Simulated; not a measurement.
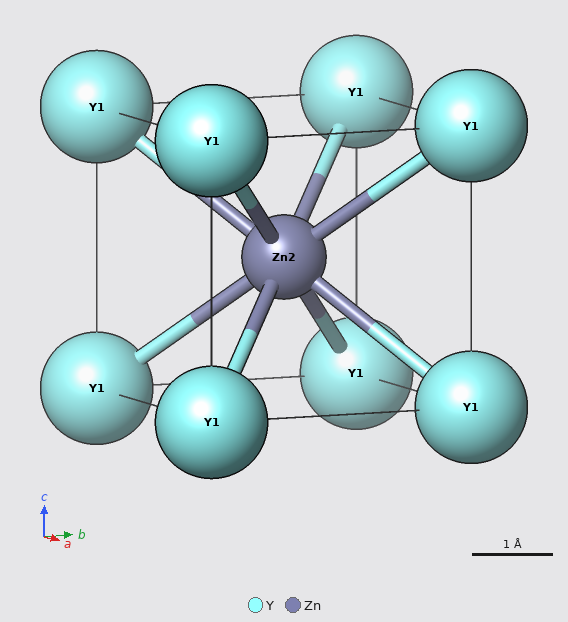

The structure as given in the input (ball-and-stick view of the cell of the calculation, seen slightly off an axis; atoms are numbered from 1 in the order of the input). An atom can appear more than once, as a periodic image.

Run report: YZn, elastic-constant calculation

The run: elastic-constant calculation of YZn (2 atoms in the cell). Method and program: DFT, r2SCAN, dispersion d4, plane waves, PAW, no spin polarisation.

The structure derives from an entry of the Crystallography Open Database. Figures and captions count atoms from 1; the log counts them from 0 in places.

### Input
```yaml
crystal:
  lattice:
    - [3.56459282222, 0.0, 0.0]
    - [0.0, 3.56459282222, 0.0]
    - [0.0, 0.0, 3.56459282222]
  atoms:
    - { symbol: "Y", position: [0.0, 0.0, 0.0] }
    - { symbol: Zn, position: [0.5, 0.5, 0.5] }
kpoints:
  mp_grid: { grid: [12, 12, 12] }
scf:
  occupations: { method: fermi_dirac, width: 0.1 }
  initial_density: { chi_scale: 0.1 }
hamiltonian:
  xc: r2scan
  pseudopotentials: { kind: paw }
  dispersion: d4
elastic:
  mode: relaxed_ion
  stencil: two_point
  amplitude: 0.008
```

Run on 1 thread of Intel Xeon (Granite Rapids), 32 GiB of memory available, shared host.

Command:
```bash
dft run input.yaml --threads 1 --pin off --max-ram 2560MiB --backend cpu --events-out ev --progress --plain --runs-dir out
```

### Log
```
Engine: dft, x86_64-unknown-linux-gnu
Pseudopotentials: kind: paw
Pseudopotential: Y, paw, valence charge 11, recommended cutoff 500 eV (meta_gga), Y.paw
Pseudopotential: Zn, paw, valence charge 12, recommended cutoff 500 eV (meta_gga), Zn.paw
Functional definition: r2SCAN
  parameter k0 = 0.174
  parameter k1 = 0.065
  parameter a1 = 4.9479
  exchange = r2scan_x(k0 = k0, k1 = k1, a1 = a1)
  correlation = r2scan_c
Crystal: 2 atoms, lattice volume = 45.293 Å³
Basis set: ecut = 500 eV, 1189 PW (Γ), exchange–correlation on 108×108×108 points (64 copies of the dense FFT grid, shifted against one another)
Bands: 16, of which v1, the nominal top of the filled ones, is band 12 counted from 1 (11 counted from 0)
Symmetry: 48 space group operations
Space group: Pm-3m (ITA 221), of the structure as read, at distance tolerance 3.6e-5 Å
k-points: 84 of 1728
Non-local potential: Y, projectors of the file, l = 0: 3, l = 1: 2, l = 2: 2, l = 3: 1
Non-local potential: Zn, projectors of the file, l = 0: 2, l = 1: 2, l = 2: 3, l = 3: 1
PAW form: soft (Blöchl's): semilocal exchange-correlation on the pseudo side does not see the compensation charge
PAW frozen core: Y, regenerated for the run's functional (the file was generated under x = pbe(κ = 0.804, μ = 0.2195149727645171), c = pbe(β = 0.06672455060314922))
PAW frozen core: Zn, regenerated for the run's functional (the file was generated under x = pbe(κ = 0.804, μ = 0.2195149727645171), c = pbe(β = 0.06672455060314922))
PAW one-centre angular grid: Y, 590 points (default); XC on 160 Gauss nodes
PAW one-centre angular grid: Zn, 590 points (default); XC on 261 of its mesh's 2673 points in the sphere
Initial density: superposition of atomic densities (chi_scale 0.1, normalization cell, long waves kept (reshape's long-wave potential 0.00 eV rms))
Initial wavefunctions: pseudopotential atomic-orbital guess
Functional: x = r2scan, c = r2scan; τ floored in thin density (d = 2e-4 eV/Å³)
SCF iter   1: F=—  HF=-7186.719795 eV  |F-HF|=—  |Δ(HF+E_count)|=         —  Δρ=6.38e-2  dr2=1.67e0  dr2_τ=8.41e-3  ethr=3.10e-3  ⟨swp⟩=5.2  Hψ=6226  notcnv=0
preconditioner: auto → none  [metal: Δε(μ)=0.009 eV  Ē_g=12.658 eV  σ=0.100 eV  W_gap=0.02  n_scr=6 (ndim 8)  ℏωp=25.3 eV  f_vac=0.000  D(μ)=2.14/eV (n_scr^D=18)  sad-step TF]
SCF iter   2: F=—  HF=-7186.473173 eV  |F-HF|=—  |Δ(HF+E_count)|=   2.47e-1  Δρ=2.11e-2  dr2=9.41e-2  dr2_τ=6.29e-3  ethr=3.10e-3  ⟨swp⟩=2.0  Hψ=3024  notcnv=0
SCF iter   3: F=—  HF=-7186.390810 eV  |F-HF|=—  |Δ(HF+E_count)|=   8.24e-2  Δρ=9.40e-3  dr2=3.53e-2  dr2_τ=3.98e-4  ethr=4.09e-4  ⟨swp⟩=2.0  Hψ=3020  notcnv=0
SCF iter   4: F=—  HF=-7186.398780 eV  |F-HF|=—  |Δ(HF+E_count)|=   7.97e-3  Δρ=4.15e-3  dr2=2.70e-3  dr2_τ=3.00e-4  ethr=1.54e-4  ⟨swp⟩=2.0  Hψ=2339  notcnv=0
SCF iter   5: F=—  HF=-7186.403204 eV  |F-HF|=—  |Δ(HF+E_count)|=   4.42e-3  Δρ=2.64e-3  dr2=2.81e-3  dr2_τ=1.53e-4  ethr=1.17e-5  ⟨swp⟩=2.3  Hψ=2922  notcnv=0
SCF iter   6: F=—  HF=-7186.402713 eV  |F-HF|=—  |Δ(HF+E_count)|=   4.90e-4  Δρ=5.71e-4  dr2=1.15e-4  dr2_τ=4.52e-7  ethr=1.17e-5  ⟨swp⟩=2.9  Hψ=2214  notcnv=0
SCF iter   7: F=—  HF=-7186.402683 eV  |F-HF|=—  |Δ(HF+E_count)|=   3.06e-5  Δρ=4.15e-5  dr2=5.15e-7  dr2_τ=5.12e-8  ethr=4.98e-7  ⟨swp⟩=2.0  Hψ=1969  notcnv=0
SCF iter   8: F=—  HF=-7186.402683 eV  |F-HF|=—  |Δ(HF+E_count)|=   6.69e-7  Δρ=1.99e-5  dr2=1.10e-7  dr2_τ=6.68e-10  ethr=2.24e-9  ⟨swp⟩=2.0  Hψ=2267  notcnv=0
SCF iter   9: F=—  HF=-7186.402683 eV  |F-HF|=—  |Δ(HF+E_count)|=   2.47e-8  Δρ=2.59e-6  dr2=2.35e-9  dr2_τ=1.14e-11  ethr=4.79e-10  ⟨swp⟩=2.0  Hψ=1965  notcnv=0
SCF iter  10: F=—  HF=-7186.402683 eV  |F-HF|=—  |Δ(HF+E_count)|=  2.84e-10  Δρ=1.99e-7  dr2=1.56e-11  dr2_τ=8.90e-14  ethr=1.02e-11  ⟨swp⟩=2.0  Hψ=2003  notcnv=0
SCF iter  11: F=-7186.402683 eV  HF=-7186.402683 eV  |F-HF|=3.64e-12  |Δ(HF+E_count)|=  1.82e-12  Δρ=1.38e-8  dr2=5.91e-14  dr2_τ=2.36e-15  ethr=1.00e-12  ⟨swp⟩=3.8  Hψ=6000  notcnv=0
SCF 1 converged in 11 iterations: F = -7186.402683 eV  dr2 = 5.91e-14
  greatest PAW one-centre occupation: 0.996 electrons in one spin orbital (limit 2), on the Y atom at site 0 (counted from 0), in its partial waves of l = 0
Initial density: handed on by an earlier stage of this run
Initial wavefunctions: those handed on with the density
iter 1 solved again at ethr=1.00e-12 eV; its pass at ethr=3.10e-3 eV (dr2=1.21e-13 eV) is discarded
SCF iter   1: F=—  HF=-7186.402683 eV  |F-HF|=—  |Δ(HF+E_count)|=         —  Δρ=1.38e-8  dr2=5.91e-14  dr2_τ=2.35e-15  ethr=1.00e-12  ⟨swp⟩=1.7  Hψ=6832  notcnv=0
preconditioner: auto → none  [metal: Δε(μ)=0.023 eV  Ē_g=13.717 eV  σ=0.100 eV  W_gap=0.06  n_scr=6 (ndim 8)  ℏωp=25.3 eV  f_vac=0.000  D(μ)=1.69/eV (n_scr^D=18)]
SCF iter   2: F=-7186.402683 eV  HF=-7186.402683 eV  |F-HF|=1.82e-12  |Δ(HF+E_count)|=  1.82e-12  Δρ=4.05e-9  dr2=5.77e-15  dr2_τ=4.33e-16  ethr=1.00e-12  ⟨swp⟩=4.4  Hψ=4769  notcnv=0
SCF 2 converged in 2 iterations: F = -7186.402683 eV  dr2 = 5.77e-15
Crystal: 2 atoms, lattice volume = 44.931 Å³
Basis set: ecut = 500 eV, 1157 PW (Γ), exchange–correlation on 108×108×108 points (64 copies of the dense FFT grid, shifted against one another)
Symmetry: 16 space group operations
k-points: 196 of 1728
iter 1 solved again at ethr=1.45e-6 eV; its pass at ethr=3.10e-3 eV (dr2=3.34e-4 eV) is discarded
SCF iter   1: F=—  HF=-7186.401142 eV  |F-HF|=—  |Δ(HF+E_count)|=         —  Δρ=8.83e-4  dr2=3.48e-4  dr2_τ=9.21e-4  ethr=1.45e-6  ⟨swp⟩=2.0  Hψ=19773  notcnv=0
preconditioner: auto → none  [metal: Δε(μ)=0.009 eV  Ē_g=13.725 eV  σ=0.100 eV  W_gap=0.02  n_scr=6 (ndim 8)  ℏωp=25.4 eV  f_vac=0.000  D(μ)=1.70/eV (n_scr^D=18)]
SCF iter   2: F=—  HF=-7186.403191 eV  |F-HF|=—  |Δ(HF+E_count)|=   2.05e-3  Δρ=5.00e-4  dr2=7.34e-5  dr2_τ=3.08e-6  ethr=1.45e-6  ⟨swp⟩=2.0  Hψ=5446  notcnv=0
SCF iter   3: F=—  HF=-7186.403161 eV  |F-HF|=—  |Δ(HF+E_count)|=   3.04e-5  Δρ=1.67e-4  dr2=1.24e-5  dr2_τ=3.14e-7  ethr=3.19e-7  ⟨swp⟩=2.0  Hψ=4562  notcnv=0
SCF iter   4: F=—  HF=-7186.403163 eV  |F-HF|=—  |Δ(HF+E_count)|=   2.60e-6  Δρ=6.26e-5  dr2=1.47e-6  dr2_τ=6.40e-8  ethr=5.40e-8  ⟨swp⟩=2.1  Hψ=4579  notcnv=0
SCF iter   5: F=—  HF=-7186.403165 eV  |F-HF|=—  |Δ(HF+E_count)|=   1.75e-6  Δρ=2.25e-5  dr2=1.99e-7  dr2_τ=8.11e-9  ethr=6.40e-9  ⟨swp⟩=2.4  Hψ=5053  notcnv=0
SCF iter   6: F=—  HF=-7186.403165 eV  |F-HF|=—  |Δ(HF+E_count)|=   1.49e-7  Δρ=6.88e-6  dr2=2.29e-8  dr2_τ=1.12e-9  ethr=8.64e-10  ⟨swp⟩=2.0  Hψ=5038  notcnv=0
SCF iter   7: F=—  HF=-7186.403165 eV  |F-HF|=—  |Δ(HF+E_count)|=   1.68e-8  Δρ=1.42e-6  dr2=1.11e-9  dr2_τ=6.21e-11  ethr=9.97e-11  ⟨swp⟩=2.0  Hψ=5151  notcnv=0
SCF iter   8: F=—  HF=-7186.403165 eV  |F-HF|=—  |Δ(HF+E_count)|=  4.20e-10  Δρ=2.54e-7  dr2=3.30e-11  dr2_τ=1.24e-12  ethr=4.84e-12  ⟨swp⟩=2.0  Hψ=5113  notcnv=0
SCF iter   9: F=—  HF=-7186.403165 eV  |F-HF|=—  |Δ(HF+E_count)|=  1.18e-11  Δρ=4.52e-8  dr2=9.20e-13  dr2_τ=4.21e-14  ethr=1.43e-13 (applied; sched 1.00e-12)  ⟨swp⟩=2.7  Hψ=5401  notcnv=0
SCF iter  10: F=-7186.403165 eV  HF=-7186.403165 eV  |F-HF|=1.82e-12  |Δ(HF+E_count)|=  2.73e-12  Δρ=4.16e-9  dr2=6.50e-15  dr2_τ=7.18e-16  ethr=1.00e-12  ⟨swp⟩=4.2  Hψ=10866  notcnv=0
SCF 3 converged in 10 iterations: F = -7186.403165 eV  dr2 = 6.50e-15
Crystal: 2 atoms, lattice volume = 45.655 Å³
iter 1 solved again at ethr=2.00e-9 eV; its pass at ethr=3.10e-3 eV (dr2=4.61e-7 eV) is discarded
SCF iter   1: F=—  HF=-7186.400342 eV  |F-HF|=—  |Δ(HF+E_count)|=         —  Δρ=1.10e-4  dr2=4.63e-7  dr2_τ=3.36e-7  ethr=2.00e-9  ⟨swp⟩=2.0  Hψ=17683  notcnv=0
preconditioner: auto → none  [metal: Δε(μ)=0.003 eV  Ē_g=13.691 eV  σ=0.100 eV  W_gap=0.01  n_scr=6 (ndim 8)  ℏωp=25.2 eV  f_vac=0.000  D(μ)=1.69/eV (n_scr^D=18)]
SCF iter   2: F=—  HF=-7186.400380 eV  |F-HF|=—  |Δ(HF+E_count)|=   3.78e-5  Δρ=5.57e-5  dr2=1.15e-7  dr2_τ=3.21e-7  ethr=2.00e-9  ⟨swp⟩=2.0  Hψ=5213  notcnv=0
SCF iter   3: F=—  HF=-7186.400387 eV  |F-HF|=—  |Δ(HF+E_count)|=   6.69e-6  Δρ=3.65e-5  dr2=3.02e-8  dr2_τ=1.40e-7  ethr=5.02e-10  ⟨swp⟩=2.0  Hψ=4625  notcnv=0
SCF iter   4: F=—  HF=-7186.400391 eV  |F-HF|=—  |Δ(HF+E_count)|=   4.49e-6  Δρ=1.57e-5  dr2=8.71e-9  dr2_τ=2.46e-8  ethr=1.31e-10  ⟨swp⟩=2.0  Hψ=5254  notcnv=0
SCF iter   5: F=—  HF=-7186.400392 eV  |F-HF|=—  |Δ(HF+E_count)|=   9.61e-7  Δρ=6.58e-7  dr2=1.33e-10  dr2_τ=8.25e-12  ethr=3.79e-11  ⟨swp⟩=2.0  Hψ=5297  notcnv=0
SCF iter   6: F=—  HF=-7186.400392 eV  |F-HF|=—  |Δ(HF+E_count)|=  2.51e-10  Δρ=2.39e-7  dr2=1.37e-11  dr2_τ=3.84e-12  ethr=5.79e-13 (applied; sched 1.00e-12)  ⟨swp⟩=2.0  Hψ=5313  notcnv=0
SCF iter   7: F=—  HF=-7186.400392 eV  |F-HF|=—  |Δ(HF+E_count)|=  1.38e-10  Δρ=5.25e-8  dr2=1.23e-12  dr2_τ=1.14e-13  ethr=5.96e-14 (applied; sched 1.00e-12)  ⟨swp⟩=2.0  Hψ=5171  notcnv=0
SCF iter   8: F=-7186.400392 eV  HF=-7186.400392 eV  |F-HF|=2.73e-12  |Δ(HF+E_count)|=  3.64e-12  Δρ=1.24e-8  dr2=8.37e-14  dr2_τ=5.66e-15  ethr=1.00e-12  ⟨swp⟩=2.9  Hψ=12002  notcnv=0
SCF 4 converged in 8 iterations: F = -7186.400392 eV  dr2 = 8.37e-14
Crystal: 2 atoms, lattice volume = 45.292 Å³
Basis set: ecut = 500 eV, 1181 PW (Γ), exchange–correlation on 108×108×108 points (64 copies of the dense FFT grid, shifted against one another)
Symmetry: 8 space group operations
k-points: 301 of 1728
iter 1 solved again at ethr=6.51e-8 eV; its pass at ethr=3.10e-3 eV (dr2=1.50e-5 eV) is discarded
SCF iter   1: F=—  HF=-7186.401604 eV  |F-HF|=—  |Δ(HF+E_count)|=         —  Δρ=2.34e-4  dr2=2.12e-5  dr2_τ=2.90e-4  ethr=6.51e-8  ⟨swp⟩=3.0  Hψ=31204  notcnv=0
preconditioner: auto → none  [metal: Δε(μ)=0.008 eV  Ē_g=13.715 eV  σ=0.100 eV  W_gap=0.02  n_scr=6 (ndim 8)  ℏωp=25.3 eV  f_vac=0.000  D(μ)=1.69/eV (n_scr^D=18)]
SCF iter   2: F=—  HF=-7186.402230 eV  |F-HF|=—  |Δ(HF+E_count)|=   6.26e-4  Δρ=9.59e-5  dr2=2.63e-6  dr2_τ=5.09e-7  ethr=6.51e-8  ⟨swp⟩=2.1  Hψ=8481  notcnv=0
SCF iter   3: F=—  HF=-7186.402233 eV  |F-HF|=—  |Δ(HF+E_count)|=   3.14e-6  Δρ=5.74e-5  dr2=8.93e-7  dr2_τ=6.23e-8  ethr=1.15e-8  ⟨swp⟩=1.0  Hψ=4816  notcnv=0
SCF iter   4: F=—  HF=-7186.402235 eV  |F-HF|=—  |Δ(HF+E_count)|=   1.74e-6  Δρ=4.22e-6  dr2=7.20e-9  dr2_τ=2.16e-10  ethr=3.88e-9  ⟨swp⟩=2.0  Hψ=8005  notcnv=0
SCF iter   5: F=—  HF=-7186.402235 eV  |F-HF|=—  |Δ(HF+E_count)|=   3.02e-9  Δρ=4.27e-6  dr2=6.94e-9  dr2_τ=1.34e-10  ethr=3.13e-11  ⟨swp⟩=2.0  Hψ=7213  notcnv=0
SCF iter   6: F=—  HF=-7186.402235 eV  |F-HF|=—  |Δ(HF+E_count)|=   2.36e-9  Δρ=1.05e-6  dr2=4.91e-10  dr2_τ=2.06e-11  ethr=3.02e-11  ⟨swp⟩=2.0  Hψ=7005  notcnv=0
SCF iter   7: F=—  HF=-7186.402235 eV  |F-HF|=—  |Δ(HF+E_count)|=  3.46e-11  Δρ=5.25e-7  dr2=1.32e-10  dr2_τ=5.15e-12  ethr=2.13e-12  ⟨swp⟩=2.3  Hψ=7139  notcnv=0
SCF iter   8: F=—  HF=-7186.402235 eV  |F-HF|=—  |Δ(HF+E_count)|=  3.55e-11  Δρ=2.07e-7  dr2=2.27e-11  dr2_τ=8.61e-13  ethr=5.76e-13 (applied; sched 1.00e-12)  ⟨swp⟩=1.0  Hψ=4816  notcnv=0
SCF iter   9: F=—  HF=-7186.402235 eV  |F-HF|=—  |Δ(HF+E_count)|=  9.09e-12  Δρ=7.03e-8  dr2=2.65e-12  dr2_τ=8.50e-14  ethr=9.89e-14 (applied; sched 1.00e-12)  ⟨swp⟩=1.8  Hψ=7421  notcnv=0
SCF iter  10: F=-7186.402235 eV  HF=-7186.402235 eV  |F-HF|=3.64e-12  |Δ(HF+E_count)|=    0.00e0  Δρ=4.27e-9  dr2=9.26e-15  dr2_τ=1.05e-15  ethr=1.00e-12  ⟨swp⟩=3.0  Hψ=19299  notcnv=0
SCF 5 converged in 10 iterations: F = -7186.402235 eV  dr2 = 9.26e-15
iter 1 solved again at ethr=7.01e-10 eV; its pass at ethr=3.10e-3 eV (dr2=1.61e-7 eV) is discarded
SCF iter   1: F=—  HF=-7186.402221 eV  |F-HF|=—  |Δ(HF+E_count)|=         —  Δρ=6.10e-5  dr2=1.57e-7  dr2_τ=2.65e-8  ethr=7.01e-10  ⟨swp⟩=2.0  Hψ=27126  notcnv=0
preconditioner: auto → none  [metal: Δε(μ)=0.011 eV  Ē_g=13.714 eV  σ=0.100 eV  W_gap=0.03  n_scr=6 (ndim 8)  ℏωp=25.3 eV  f_vac=0.000  D(μ)=1.69/eV (n_scr^D=18)]
SCF iter   2: F=—  HF=-7186.402231 eV  |F-HF|=—  |Δ(HF+E_count)|=   1.07e-5  Δρ=3.02e-5  dr2=2.94e-8  dr2_τ=1.15e-7  ethr=6.83e-10  ⟨swp⟩=2.7  Hψ=8440  notcnv=0
SCF iter   3: F=—  HF=-7186.402235 eV  |F-HF|=—  |Δ(HF+E_count)|=   3.54e-6  Δρ=1.05e-5  dr2=1.93e-8  dr2_τ=7.16e-9  ethr=1.28e-10  ⟨swp⟩=2.0  Hψ=8006  notcnv=0
SCF iter   4: F=—  HF=-7186.402235 eV  |F-HF|=—  |Δ(HF+E_count)|=   1.98e-7  Δρ=2.46e-6  dr2=4.43e-10  dr2_τ=6.97e-10  ethr=8.38e-11  ⟨swp⟩=2.0  Hψ=7107  notcnv=0
SCF iter   5: F=—  HF=-7186.402235 eV  |F-HF|=—  |Δ(HF+E_count)|=   2.29e-8  Δρ=4.40e-7  dr2=3.15e-11  dr2_τ=1.13e-11  ethr=1.93e-12  ⟨swp⟩=2.0  Hψ=8127  notcnv=0
SCF iter   6: F=—  HF=-7186.402235 eV  |F-HF|=—  |Δ(HF+E_count)|=  2.86e-10  Δρ=1.49e-7  dr2=2.04e-12  dr2_τ=2.40e-12  ethr=1.37e-13 (applied; sched 1.00e-12)  ⟨swp⟩=2.0  Hψ=7849  notcnv=0
SCF iter   7: F=—  HF=-7186.402235 eV  |F-HF|=—  |Δ(HF+E_count)|=  7.28e-11  Δρ=3.90e-8  dr2=5.55e-14  dr2_τ=1.79e-13  ethr=1.00e-12  ⟨swp⟩=3.1  Hψ=21092  notcnv=0
SCF iter   8: F=-7186.402235 eV  HF=-7186.402235 eV  |F-HF|=9.09e-13  |Δ(HF+E_count)|=  4.55e-12  Δρ=2.53e-9  dr2=2.84e-15  dr2_τ=1.83e-16  ethr=1.00e-12  ⟨swp⟩=4.0  Hψ=14499  notcnv=0
SCF 6 converged in 8 iterations: F = -7186.402235 eV  dr2 = 2.84e-15
SCF converged after 2 iterations
Free energy (F): -7186.402683 eV
Harris-Foulkes:  -7186.402683 eV  (|F-HF|=1.82e-12)
Internal energy: -7186.348017 eV  (E = F + TS)
E sigma→0 (E₀):  -7186.375350 eV
Entropy (-TS):   -0.054666 eV (-27.333 meV/atom)
Fermi energy:    10.467100 eV
--- Per-component energies (eV) ---
  E_band       = -74.672946
  E_kinetic    = 435.231592
  E_local      = -2254.998662  (includes V_loc(G=0)·N_el)
  E_nonlocal   = 660.783365
  E_hartree    = 897.936584
  E_xc         = -292.986447
  E_vxc        = -277.487903  (∫ρ·V_xc dr)
  E_paw        = -4685.509055  (= ΣΔE_a)
  E_vpaw       = -449.550073  (= ΣTr[D̂ρ^β])
  E_aug_tail   = -0.000066  (compensation charges beyond the density's cutoff)
  E_vtau       = 15.475629  (kinetic-family band-sum trace: ∫τ·v_τ [+ j·A + Jᵃ·Aᵃ] dr)
  E_ewald      = -1946.284757
  E_disp       = -0.183999  (pairwise vdW)
  E_core_change = -0.336572  (= ΣΔE_core)
  E_smearing   = -0.054666  (= −TS)
  E_closure    = 0.000000  (closes the sum)
  Σ components = -7186.402683   (vs F -7186.402683, Δ=0.00e0)
--- Forces (eV/Å), atoms counted from 1 ---
  atom   1  Y      0.00000000    -0.00000000    -0.00000000
  atom   2  Zn     0.00000000     0.00000000     0.00000000
  max |Σ_I F_I| component: 7.70e-29 eV/Å
--- Stress (GPa, compression-positive) ---
       -0.618277       0.000000       0.000000
        0.000000      -0.618277       0.000000
        0.000000       0.000000      -0.618277
  P = ⅓ Tr σ = -0.6183 GPa (-6.183 kbar)
--- Band table (eV; the first three rows and the last of 84) ---
  k-point 0: bands = ["-33.8659", "-13.0534", "-13.0534", "-13.0534", "3.0200", "3.1155", "3.1155", "3.3419", "3.3419", "3.3419", "10.5462", "10.5462", "15.0395", "15.0395", "15.0395", "15.3605"]
  k-point 1: bands = ["-33.8642", "-13.0779", "-13.0512", "-13.0512", "3.1166", "3.1202", "3.1403", "3.3395", "3.3395", "3.3433", "10.5096", "10.5756", "14.3077", "14.3077", "15.0374", "15.0480"]
  k-point 2: bands = ["-33.8595", "-13.1444", "-13.0455", "-13.0455", "3.1330", "3.1604", "3.3328", "3.3328", "3.3471", "3.4502", "10.2788", "10.6590", "13.5375", "13.5375", "14.5682", "15.0714"]
  k-point 83: bands = ["-33.7920", "-13.3029", "-13.3029", "-13.3029", "3.2355", "3.2355", "3.2355", "3.4771", "3.4771", "8.4224", "8.4224", "8.4224", "10.0543", "15.9635", "15.9635", "15.9635"]
--- Elastic constants: 2 strain directions × 2 members + reference (group order 48) ---
  dense FFT box of the reference and of every strained cell: 27×27×27
  strains applied: 11, 23; error gains: componentwise 1.00 (the most a stress slope's error grows in a printed constant), spectral 1.73 (1 for all six strains in a standard setting)
  pairwise dispersion correction: d4 (s6 = 1.0, s8 = 0.6018749, s9 = 1.0, a1 = 0.51559235, a2_bohr = 5.77342911), with the weights of each atom's references fixed at the reference crystal's, and the forces and stress that the weights' published response gives there kept as a pressure on the atom's counted neighbours (hamiltonian.dispersion)
  C = ∂σ_k/∂η_j (tension-positive GPa; Voigt order 11 22 33 23 13 12):
       100.132     46.002     46.002     -0.000     -0.000     -0.000
        46.002    100.132     46.002     -0.000     -0.000     -0.000
        46.002     46.002    100.132     -0.000     -0.000     -0.000
         0.000     -0.000     -0.000     50.046      0.000      0.000
         0.000      0.000     -0.000      0.000     50.046      0.000
        -0.000     -0.000     -0.000      0.000      0.000     50.046
  reference stress σ⁰ (GPa):      0.618      0.618      0.618     -0.000     -0.000      0.000
  C* (energy form; C + prestress term) asymmetry max|C*_kj − C*_jk| = 2.132e-14 GPa — a small one proves nothing (zero by symmetry where the batch's group is 432, −43m or m−3m); a large one is finite-difference/SCF noise where every solve meets its electron count
  moduli (Voigt/Reuss/Hill, GPa): K = 64.05/64.05/64.05   G = 40.85/37.36/39.11   E = 97.48   ν = 0.246
  mechanically stable: yes (min eigenvalue of sym C = 50.05 GPa)
  strain η (Voigt 11):  stress-route row diagonal C_11 = 100.13 GPa, energy-path curvature d²(F+E_count+ΔE)/dδ²/Ω₀ = 100.15 GPa
         δ    σ_11 (GPa)             F (eV)   n_scf  n_hpsi   n_pw
    -8.000e-3      -0.1978       -7186.4031652      10   74512   1161   relax 0 steps, max|allowed force component| 2.76e-30 eV/Å
     8.000e-3       1.4043       -7186.4003922       8   64090   1189   relax 0 steps, max|allowed force component| 7.89e-31 eV/Å
  strain η (Voigt 23):  stress-route row diagonal C_44 = 50.05 GPa, energy-path curvature d²(F+E_count+ΔE)/dδ²/Ω₀ = 49.75 GPa
         δ    σ_23 (GPa)             F (eV)   n_scf  n_hpsi   n_pw
    -8.000e-3      -0.4004       -7186.4022351      10  110825   1181   relax 0 steps, max|allowed force component| 1.26e-29 eV/Å
     8.000e-3       0.4004       -7186.4022351       8  107672   1181   relax 0 steps, max|allowed force component| 3.35e-30 eV/Å
```

### Key numbers

```csv
quantity,value
outcome,converged
space group (tolerance 0.01 Å),Pm-3m (221)
electrons treated,23
free energy,−7186.4027 eV
Fermi energy,10.467 eV
pressure,−0.62 GPa
largest force (length of the vector),under 0.001 eV/Å
wall time,56 s
peak memory,0.67 GiB
```

Settings chosen away from the usual ones: scf.initial_density.chi_scale = 0.1, hamiltonian.dispersion = "d4".
